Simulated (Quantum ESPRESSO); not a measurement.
# LiTiO2 (I4_1/amd): the Ti K absorption edge, part 3 of 4

Aim: the near-edge shape at the Ti K edge of LiTiO2 (I4_1/amd), and what the core hole does to it.

Quantum ESPRESSO 7.5; X-ray absorption near-edge structure, plane-wave PAW PBEsol+U, one-electron final states by a Lanczos continued fraction.

So far. Step 2 (The field without a hole): The mesh shows no gap, so the system is treated as a metal and the core electron is put at the Fermi level (neutral cell). Step 3 (Spectrum without a core hole, Ti atom 1): Main maxima below 30 eV (height): 7.5 eV (0.67), 11.1 eV (0.74), 17.8 eV (3.48), 21.9 eV (1.49) and 25.0 eV (1.14). A K edge sees empty p states.

## 8. Spectrum with XCH, Ti atom 1

The Lanczos recursion gives the spectrum without computing empty bands; each polarisation needs a run of its own on the full k mesh. xe0 is set between filled and empty states, and states below it are cut, here at the Fermi level, which holds the excited electron. The file of filecore holds the core orbital, taken from the hole-free data set.

xspectra.in

```
&input_xspectra
   calculation='xanes_dipole', edge='K'
   prefix='x', outdir='tmp', xiabs=1, xe0=9.8411
   xonly_plot=.false., x_save_file='xanes.sav'
   xniter=3000, xcheck_conv=20, xerror=0.005
   xcoordcrys=.false., xepsilon(1)=1, xepsilon(2)=0, xepsilon(3)=0
/
&plot
   xnepoint=413, xemin=-10, xemax=45, terminator=.true., cut_occ_states=.true.
   xgamma=0.4
/
&pseudos
   filecore='../Ti.wfc'
/
&cut_occ
   cut_desmooth=0.1, cut_stepl=0.05, cut_stepu=0.05, cut_ierror=1e-5
/
5 5 4 0 0 0
```

xspectra_1.in, as its differences from xspectra.in of step 8:

```diff
@@ -5,3 +5,3 @@
    xniter=3000, xcheck_conv=20, xerror=0.005
-   xcoordcrys=.false., xepsilon(1)=1, xepsilon(2)=0, xepsilon(3)=0
+   xcoordcrys=.false., xepsilon(1)=0, xepsilon(2)=0, xepsilon(3)=1
 /
```

Launch:

```
OMP_NUM_THREADS=1 mpirun --oversubscribe --bind-to none -np 4 xspectra.x -nk 4 -in xspectra.in > xspectra.out
```

Log:

```text
     [... banner and references ...]
Reading input_file

     calculation: xanes_dipole

     xepsilon  [cartesian coordinates]:   1.000000   0.000000   0.000000

     xonly_plot: FALSE
        => complete calculation: Lanczos + spectrum plot

     filecore (core-wavefunction file): ../Ti.wfc

     main plot parameters:
        cut_occ_states: TRUE
        gamma_mode:  constant
        -> using xgamma [eV]:  0.40
        xemin [eV]: -10.00
        xemax [eV]:  45.00
        xnepoint:  413
        xe0 [eV]:   9.841100 (energy zero read in input file)

     WARNING: variable ef_r is obsolete

                      Reading SCF save directory: x.save

     tmp/x.save/

     Exchange-correlation= PBESOL
                           (   1   4  10   8   0   0   0)

     G-vector sticks info

                           Getting the Fermi energy

     From SCF save directory:
        ehomo [eV]:   10.1857 (highest occupied level)
        elumo [eV]:   10.2089 (lowest occupied level)
        ef    [eV]:   10.1857

     -> ef (in eV) will be written in x_save_file

                           Energy zero of the spectrum

     -> ef will NOT be used as energy zero of the spectrum
       (because xe0 read in input file)

     G-vector sticks info

     bravais-lattice index     =            0
     lattice parameter (alat)  =       9.6153  a.u.
     unit-cell volume          =     929.6880 (a.u.)^3
     number of atoms/cell      =           16
     number of atomic types    =            4
     number of electrons       =        77.00
     number of Kohn-Sham states=           48
     kinetic-energy cutoff     =      50.0000  Ry
     charge density cutoff     =     360.0000  Ry
     Exchange-correlation= PBESOL
                           (   1   4  10   8   0   0   0)
     Hubbard projectors: ortho-atomic
     Hubbard parameters of DFT+U (Dudarev formulation) in eV:
     U(Ti0-3d) =  2.0000
     U(Ti-3d) =  2.0000

     Internal variables: lda_plus_u =T, lda_plus_u_kind = 0

     Internal variables: orbital_resolved =F, hub_pot_fix =F, apply_U = F

     celldm(1)=   9.615335  celldm(2)=   0.000000  celldm(3)=   0.000000
     celldm(4)=   0.000000  celldm(5)=   0.000000  celldm(6)=   0.000000

     crystal axes: (cart. coord. in units of alat)
               a(1) = (  -0.397593   0.397593   0.826946 )
               a(2) = (   0.397593  -0.397593   0.826946 )
               a(3) = (   0.795185   0.795185   0.000000 )

     reciprocal axes: (cart. coord. in units 2 pi/alat)
               b(1) = ( -0.628784  0.628784  0.604634 )
               b(2) = (  0.628784 -0.628784  0.604634 )
               b(3) = (  0.628784  0.628784  0.000000 )

     PseudoPot. #1 for Ti:     Pseudo is Projector augmented-wave + core cor, Zval =  5.0

     PseudoPot. #2 for Ti:     Pseudo is Projector augmented-wave + core cor, Zval =  4.0

     ../pp/O.pbesol-n-kjpaw.UPF
     Pseudo is Projector augmented-wave + core cor, Zval =  6.0
     Shape of augmentation charge: PSQ
     Using radial grid of 1095 points,  4 beta functions with:
                l(1) =   0
                l(2) =   0
                l(3) =   1
                l(4) =   1
     Q(r) pseudized with 0 coefficients

     PseudoPot. #4 for Li:     Pseudo is Projector augmented-wave, Zval =  3.0

     atomic species   valence    mass     pseudopotential
     Ti0               5.00     1.00000     Ti( 1.00)
     Ti                4.00     1.00000     Ti( 1.00)
     O                 6.00     1.00000     O ( 1.00)
     Li                3.00     1.00000     Li( 1.00)

      4 Sym. Ops. (no inversion) found

   Cartesian axes

     site n.     atom                  positions (alat units)
         1        Ti0    tau(   1) = (   0.0000000   0.3975926   0.4134732  )
         2        Ti     tau(   2) = (   0.7951852   0.3975926   0.4134732  )
         3        Ti     tau(   3) = (   0.0000000   0.0000000   0.0000000  )
         4        Ti     tau(   4) = (   0.3975926   0.3975926   0.8269463  )
[...]
eigenvectors (columns):
[...]
occupation matrix ns (before diag.):
[...]
------------------------ ATOM    4 ------------------------
     Tr[ns(  4)] =   2.31557
     eigenvalues:
[...]
eigenvectors (columns):
[...]
occupation matrix ns (before diag.):
[...]
-0.003  0.000  0.285  0.004  0.001
      -0.000  0.004  0.004  0.210 -0.000
       0.000 -0.001  0.001 -0.000  0.174

     Number of occupied Hubbard levels =   10.2775

     Atomic wfc used for Hubbard projectors are orthogonalized

     Starting wfcs are   88 atomic wfcs
     Checking if some PAW data can be deallocated...

               Reading core wavefunction file for the absorbing atom

     ../Ti.wfc successfully read

                              Attributing the PAW radii
                     for the absorbing atom [units: Bohr radius]

        PAW proj 1: r_paw(l= 0)= 4.12  (1.5*r_cut)
        PAW proj 2: r_paw(l= 0)= 4.12  (1.5*r_cut)
        PAW proj 3: r_paw(l= 1)= 4.12  (1.5*r_cut)
        PAW proj 4: r_paw(l= 1)= 4.12  (1.5*r_cut)
        PAW proj 5: r_paw(l= 2)= 3.45  (1.5*r_cut)
        PAW proj 6: r_paw(l= 2)= 3.45  (1.5*r_cut)

        NB: The calculation will not necessary use all these r_paw values.
            - For a edge in the electric-dipole approximation,
              only the r_paw(l=1) values are used.
            - For a K edge in the electric-quadrupole approximation,
              only the r_paw(l=2) values are used.

            - For a L2 or L3 edge in the electric-quadrupole approximation,

              all projectors (s, p and d) are used.

                          Starting XANES calculation
                     in the electric dipole approximation

     Method of calculation based on the Lanczos recursion algorithm
        - STEP 1: Construction of a kpoint-dependent Lanczos basis,
          in which the Hamiltonian is tridiagonal (each 'iter'
          corresponds to the calculation of one more Lanczos vector)
        - STEP 2: Calculation of the cross-section as a continued fraction
          averaged over the k-points.

     ... Begin STEP 1 ...

        Radial transition matrix element(s) used in the calculation of the
        initial vector of the Lanczos basis (|tilde{phi}_abs> normalized)
        | For PAW proj. (l=1) #1: radial matrix element =   0.005607935
        | For PAW proj. (l=1) #2: radial matrix element =   0.009564726

NB: the    25 k-point are not all listed below because npool=  4
        |-------------------------------------------------------------
        ! k-point #     1:  ( 0.0000,  0.0000,  0.0000),  0.0200,   1
        |-------------------------------------------------------------
 okvan= T
        |   Norm of the initial Lanczos vector: 0.68900033E-02
        |   Estimated error at iter     20:   1.00517789
        |   Estimated error at iter     40:   0.40519950
        |   Estimated error at iter     60:   0.38477372
        |   Estimated error at iter     80:   0.14135392
        |   Estimated error at iter    100:   0.15012278
[...]
!   => CONVERGED at iter    280 with error=  0.00401062
        |-------------------------------------------------------------
        ! k-point #     2:  ( 0.1572,  0.1572,  0.0000),  0.0200,   1
        |-------------------------------------------------------------
 okvan= T
        |   Norm of the initial Lanczos vector: 0.68900016E-02
[...]
!   => CONVERGED at iter    540 with error=  0.00359826
        |-------------------------------------------------------------
     [... 22 further k-points ...]
        ! k-point #    25:  ( 0.0000,  0.0000,  0.2419),  0.0200,   1
        |-------------------------------------------------------------
 okvan= T
        |   Norm of the initial Lanczos vector: 0.68899967E-02
[...]
|   Estimated error at iter    300:   0.03802969
        |   Estimated error at iter    320:   0.01855523
        |   Estimated error at iter    340:   0.02894336
        !   => CONVERGED at iter    360 with error=  0.00334820

     Results of STEP 1 successfully written in x_save_file
     x_save_file name:
     ->  xanes.sav
     x_save_file version:  2

     ... End STEP 1 ...

     ... Begin STEP 2 ...

     The spectrum is calculated using the following parameters:
        xe0 [eV]:    9.8411
        the occupied states are elimintate from the spectrum
        xemin [eV]: -10.00
        xemax [eV]:  45.00
        xnepoint:  413
        constant broadening parameter [eV]:    0.400
        Core level energy [eV]:  -4966.
         (from electron binding energy of neutral atoms in X-ray data booklet)

     Cross-section successfully written in xanes.dat

     ... End STEP 2 ...

                                END JOB XSpectra
```

Wall time 4.1 min (4 MPI ranks of Intel Xeon Platinum 8375C at 2.90GHz (Ice Lake), shared host); peak memory 0.19 GiB; 16 min of CPU time.

The Ti K spectrum, Ti atom 1, excited-electron core hole (neutral cell) (energy from the energy zero of the input (xe0, at the border of filled and empty states); intensity scaled to a mean of 1 over the first 20 eV; the points at xe0, where the cut of filled states can leave a spike, are interpolated; polarised curves are means over the symmetry-equivalent atoms):

```tsv
E (eV)	isotropic	ε ⊥ c	ε ∥ c
-2.0	0.02	0.02	0.02
-0.5	0.02	0.02	0.02
1.0	0.05	0.05	0.04
2.5	0.10	0.13	0.05
4.0	0.19	0.24	0.08
5.5	0.24	0.22	0.26
7.0	0.58	0.48	0.80
8.5	0.58	0.47	0.79
10.0	0.59	0.53	0.71
11.5	0.77	0.78	0.74
13.0	0.91	0.64	1.45
14.5	1.35	0.93	2.18
16.0	2.22	2.59	1.46
17.5	3.44	3.84	2.66
19.0	2.26	2.01	2.75
20.5	1.30	1.26	1.38
22.0	1.24	1.30	1.14
23.5	1.15	1.20	1.05
25.0	1.02	1.11	0.85
26.5	0.91	0.99	0.74
28.0	0.71	0.71	0.71
29.5	1.20	1.05	1.49
31.0	1.82	2.08	1.29
```

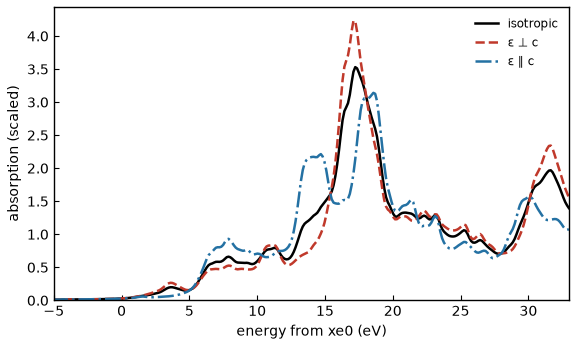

The Ti K edge, Ti atom 1, excited-electron core hole (neutral cell): main maxima at 11.2, 17.2 and 25.2 eV.

Main maxima below 30 eV (height): 7.9 eV (0.66), 11.2 eV (0.79), 17.2 eV (3.53) and 25.2 eV (1.06). A K edge sees empty p states. The first eV above the zero hold little dipole weight, as the lowest empty bands are of d character; the main edge, of 4p character, rises through 0.6 near 10 eV above the zero.

The total-energy difference is 4979.34 eV. One term is added: -22.82 eV, since the hole is spin-paired here and a spin-polarised one costs that much less in the free atom (computed apart). The photon energy is then 4956.52 eV. The tabulated edge of the element is 4966 eV. The functional leaves an error in such absolute values: in the free atom PBEsol prices this hole 6.2 eV below PBE (computed apart), and PBE is itself good to a few eV.

## 9. Another broadening

The final state's lifetime shortens with energy, so measured features broaden above the edge; the saved Lanczos coefficients are redrawn with a width that grows.

xspectra_plot.in

```
&input_xspectra
   calculation='xanes_dipole', edge='K'
   prefix='x', outdir='tmp', xiabs=1, xe0=9.8411
   xonly_plot=.true., x_save_file='xanes.sav'
   xniter=3000, xcheck_conv=20, xerror=0.005
   xcoordcrys=.false., xepsilon(1)=1, xepsilon(2)=0, xepsilon(3)=0
/
&plot
   xnepoint=413, xemin=-10, xemax=45, terminator=.true., cut_occ_states=.true.
   gamma_mode='variable', gamma_energy(1)=4, gamma_energy(2)=25, gamma_value(1)=0.47, gamma_value(2)=4
/
&pseudos
   filecore='../Ti.wfc'
/
&cut_occ
   cut_desmooth=0.1, cut_stepl=0.05, cut_stepu=0.05, cut_ierror=1e-5
/
5 5 4 0 0 0
```

Launch:

```
OMP_NUM_THREADS=1 xspectra.x -in xspectra_plot.in > xspectra_plot.out
```

Log:

```text
     [... banner and references ...]
Reading input_file
     -------------------------------------------------------------------------

     calculation: xanes_dipole

     xonly_plot: TRUE
        => only the spectrum plot

     main plot parameters:
        cut_occ_states: TRUE
        gamma_mode:  variable
        -> first, constant up to point ( 4.00, 0.47) [eV]
        -> then, linear up to point (25.00, 4.00) [eV]
        -> finally, constant up to xemax
        xemin [eV]: -10.00
        xemax [eV]:  45.00
        xnepoint:  413
[...]
xemin [eV]: -10.00
        xemax [eV]:  45.00
        xnepoint:  413
        energy-dependent broadening parameter:
         -> first, constant up to point ( 4.00, 0.47) [eV]
         -> then, linear up to point (25.00, 4.00) [eV]
         -> finally, constant up to xemax
        Core level energy [eV]:  -4966.
         (from electron binding energy of neutral atoms in X-ray data booklet)

     Cross-section successfully written in xanes.dat

     -------------------------------------------------------------------------
                                END JOB XSpectra
     -------------------------------------------------------------------------
[key lines of the parts left out:]
Fermi level [eV]:  10.1857
```

The job ended after 4 s (1 MPI rank; peak memory 0.05 GiB).

With a Lorentzian half width 0.47 eV up to 4 eV, rising linearly to 4 eV at 25 eV, the maxima are 17.2 eV (2.19).

## 10. Spectrum with XCH, other settings, Ti atom 1

Another set-up is tried: limit of Lanczos steps from 3000 to low.

xspectra.in, as its differences from that of step 8:

```diff
@@ -4,3 +4,3 @@
    xonly_plot=.false., x_save_file='xanes.sav'
-   xniter=3000, xcheck_conv=20, xerror=0.005
+   xniter=60, xcheck_conv=20, xerror=0.005
    xcoordcrys=.false., xepsilon(1)=1, xepsilon(2)=0, xepsilon(3)=0
@@ -17,2 +17,2 @@
 /
-5 5 4 0 0 0
+4 4 3 0 0 0
```

Launch:

```
OMP_NUM_THREADS=1 mpirun --oversubscribe --bind-to none -np 4 xspectra.x -nk 4 -in xspectra.in > xspectra.out
```

Log:

```text
     [... banner and references ...]
Reading input_file

     calculation: xanes_dipole

     xepsilon  [cartesian coordinates]:   1.000000   0.000000   0.000000

     xonly_plot: FALSE
        => complete calculation: Lanczos + spectrum plot

     filecore (core-wavefunction file): ../Ti.wfc

     main plot parameters:
        cut_occ_states: TRUE
        gamma_mode:  constant
        -> using xgamma [eV]:  0.40
        xemin [eV]: -10.00
        xemax [eV]:  45.00
        xnepoint:  413
        xe0 [eV]:   9.841100 (energy zero read in input file)

[...]
Results of STEP 1 successfully written in x_save_file
     x_save_file name:
     ->  xanes.sav
     x_save_file version:  2

     ... End STEP 1 ...

     ... Begin STEP 2 ...

     The spectrum is calculated using the following parameters:
        xe0 [eV]:    9.8411
        the occupied states are elimintate from the spectrum
        xemin [eV]: -10.00
        xemax [eV]:  45.00
        xnepoint:  413
        constant broadening parameter [eV]:    0.400
        Core level energy [eV]:  -4966.
         (from electron binding energy of neutral atoms in X-ray data booklet)

     Cross-section successfully written in xanes.dat

     ... End STEP 2 ...

                                END JOB XSpectra
```

Run time: 27 s. Hardware: 4 MPI ranks; peak memory 0.19 GiB.

The run stopped without converging, so none of its numbers is a property of the system.

The fault put into the input: too few Lanczos steps.

The first core-hole run, which has the sound setting, is the one that is kept.

## 11. Cell without a hole, the energy reference

The cell and mesh change for the next run, so it gets a reference energy of its own.

scf.in

```
&control
   calculation='scf', prefix='x', pseudo_dir='../pp', outdir='tmp', tprnfor=.true.
/
&system
   ibrav=0, nat=8, ntyp=3, nbnd=23
   ecutwfc=50, ecutrho=360
   occupations='smearing', smearing='mv', degauss=0.015
/
&electrons
   conv_thr=8.0e-08, electron_maxstep=120
   mixing_beta=0.3, mixing_mode='local-TF'
/
ATOMIC_SPECIES
Ti 1.0 Ti.pbesol-nx-kjpaw.UPF
O 1.0 O.pbesol-n-kjpaw.UPF
Li 1.0 Li.pbesol-sl-kjpaw.UPF
CELL_PARAMETERS angstrom
  0.00000000 -4.04607443 0.00000000
  -4.04607443 0.00000000 0.00000000
  2.02303721 -2.02303721 -4.20768177
ATOMIC_POSITIONS crystal
Ti   0.75000000 0.75000000 0.50000000
Ti   0.00000000 0.00000000 0.00000000
O    0.75017852 0.24982148 0.49964296
O    0.99982148 0.50017852 0.00035704
O    0.50017852 0.99982148 0.99964296
O    0.24982148 0.75017852 0.50035704
Li   0.25000000 0.25000000 0.50000000
Li   0.50000000 0.50000000 0.00000000
K_POINTS automatic
7 7 7 0 0 0
HUBBARD (ortho-atomic)
U Ti-3d 2
```

Launch:

```
OMP_NUM_THREADS=1 mpirun --oversubscribe --bind-to none -np 4 pw.x -nk 4 -in scf.in > scf.out
```

Log:

```text
     [... banner and references ...]
[banner, memory and clock lines left out]
using ibrav=0 with symmetry is DISCOURAGED, use correct ibrav instead

     G-vector sticks info

     bravais-lattice index     =            0
     lattice parameter (alat)  =       7.6460  a.u.
     unit-cell volume          =     464.8440 (a.u.)^3
     number of atoms/cell      =            8
     number of atomic types    =            3
[...]
atom    1 type  1   force =     0.00000000   -0.00000000   -0.00000000
     atom    2 type  1   force =     0.00000000    0.00000000    0.00000000
     atom    3 type  2   force =     0.00000000   -0.00000000   -0.00369929
[...]
atom    7 type  3   force =     0.00000000   -0.00000000   -0.00000000
     atom    8 type  3   force =     0.00000000    0.00000000    0.00000000

     Total force =     0.007399     Total SCF correction =     0.000067

     XML data file, charge density, pseudopotentials, collected wavefunctions
[key lines of the parts left out:]
!    total energy              =    -366.54299061 Ry
the Fermi energy is     9.9591 ev
convergence has been achieved in  26 iterations
```

It took 83 s on 4 MPI ranks; peak memory 0.14 GiB.

## 12. Cell with XCH, Ti atom 1

A smaller cell brings the holes closer; here they are 4.0 Å apart.

Changed against the first core-hole run: supercell atoms from 16 to 8.

scf.in, as its differences from that of step 11:

```diff
@@ -4,3 +4,3 @@
 &system
-   ibrav=0, nat=8, ntyp=3, nbnd=23
+   ibrav=0, nat=8, ntyp=4, nbnd=24
    ecutwfc=50, ecutrho=360
@@ -13,2 +13,3 @@
 ATOMIC_SPECIES
+Ti0 1.0 Ti.pbesol-nx-kjpaw-1sch.UPF
 Ti 1.0 Ti.pbesol-nx-kjpaw.UPF
@@ -21,3 +22,3 @@
 ATOMIC_POSITIONS crystal
-Ti   0.75000000 0.75000000 0.50000000
+Ti0  0.75000000 0.75000000 0.50000000
 Ti   0.00000000 0.00000000 0.00000000
@@ -32,2 +33,3 @@
 HUBBARD (ortho-atomic)
+U Ti0-3d 2
 U Ti-3d 2
```

Log:

```text
     [... banner and references ...]
[banner, memory and clock lines left out]
using ibrav=0 with symmetry is DISCOURAGED, use correct ibrav instead

     G-vector sticks info

     bravais-lattice index     =            0
     lattice parameter (alat)  =       7.6460  a.u.
     unit-cell volume          =     464.8440 (a.u.)^3
     number of atoms/cell      =            8
     number of atomic types    =            4
[...]
atom    1 type  1   force =     0.00000000   -0.00000000   -0.00000000
     atom    2 type  2   force =     0.00000000   -0.00000000   -0.00000000
     atom    3 type  3   force =     0.00000000    0.00000000    0.00623147
[...]
atom    7 type  4   force =     0.00000000   -0.00000000   -0.00000000
     atom    8 type  4   force =     0.00000000   -0.00000000   -0.00000000

     Total force =     0.009686     Total SCF correction =     0.000142

     XML data file, charge density, pseudopotentials, collected wavefunctions
[key lines of the parts left out:]
!    total energy              =    -358.41709490 Ry
the Fermi energy is     9.6519 ev
convergence has been achieved in  21 iterations
```

Wall time 72 s (4 MPI ranks); peak memory 0.15 GiB.

(Part 3 of 4 ends here.)

[Banner, clock and machine lines of the logs are left out without a mark of their own.]

[Logs are printed without paths, hosts, clocks, repeated set-up lines and the standing remarks that a program may print on its own settings, such as how far it seeks lower states.]

[Hosts, paths, dates, database ids (printed as entryN), source tags and the programs' standing remarks are cut or masked in the printed files.]

[Lists of maxima count a maximum above −3 eV only where it reaches 4 % of the highest in the window and stands out from its surroundings by 2 % of it (1.5 % where it reaches 55 %); shoulders and weaker maxima are passed over, and of the rest the first, up to two pre-edge ones and the few strongest are named.]
